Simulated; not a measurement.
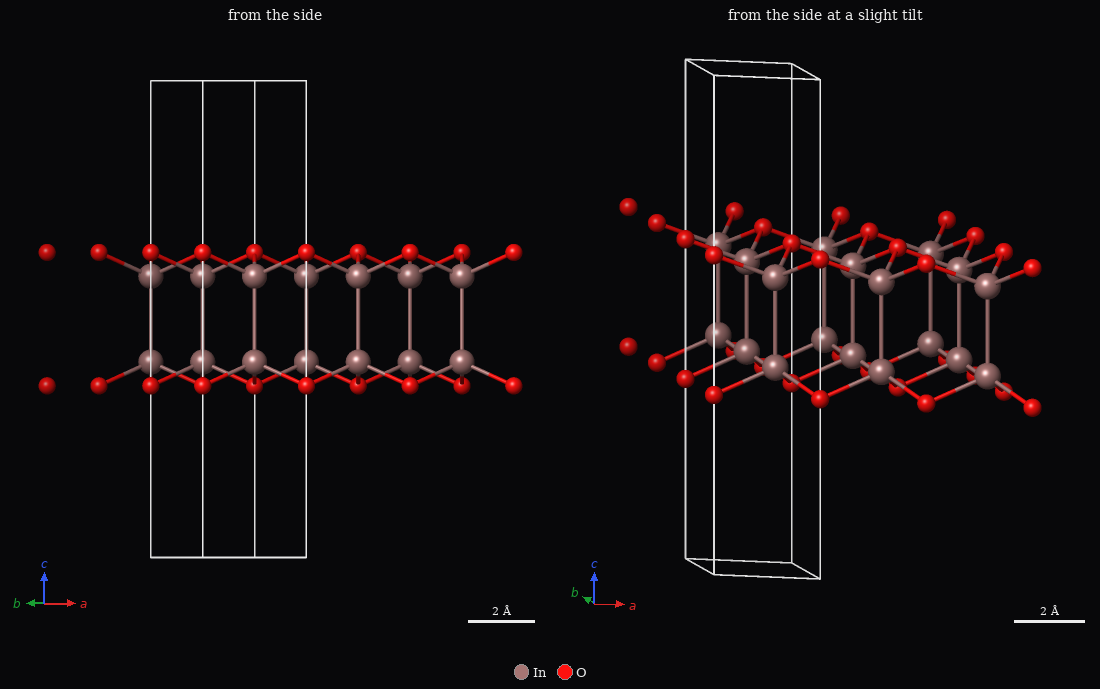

A ball-and-stick picture of a periodic slab, seen from the side and from the side at a slight tilt. The surface normal points up in side views; the box is the simulation cell. 3×3 cells are drawn in the plane, with atoms at the edges repeated.

The cell holds 2 In, 2 O.

### What do the upper and lower surfaces expose?

The top face ends in O, the bottom face in O. The two faces are alike.

### How far does the slab extend along the normal?

About 4.1 Å from the lowest to the highest atom, with about 11 Å of vacuum to the next image.

### Go down through the slab and list the planes.

Four planes: O / In / In / O.

### Give the coordination of the atoms.

Each In atom has three O and one In in a distorted tetrahedral arrangement (about 2.0 Å to O, 2.6 Å to In) around it. The neighbours of O are three In in a trigonal pyramidal arrangement at about 2.0 Å. The bonds build InO layers parallel to the surface.

The structure was taken from a structure listed in the Materials Project. The cell was then strained or its atoms displaced on purpose. It went into a calculation with the program.

At this level of theory the run's own cell isn't at rest (compressed, at 15 GPa and forces up to 2.6 eV/Å), so its distances can differ from those at equilibrium, the more so the softer the solid.

Timing: the PBEsol single point behind this (4 atoms in its input) took 13 s of wall time on one thread of Intel Xeon Platinum 8259CL (Skylake/Cascade Lake), with a peak memory of 0.44 GiB. The command was `dft run input.yaml --threads 1 --pin off --max-ram 2560MiB --backend cpu --events-out ev --progress --plain --runs-dir out`. The host was shared, so the time is rough. The program was a development build.
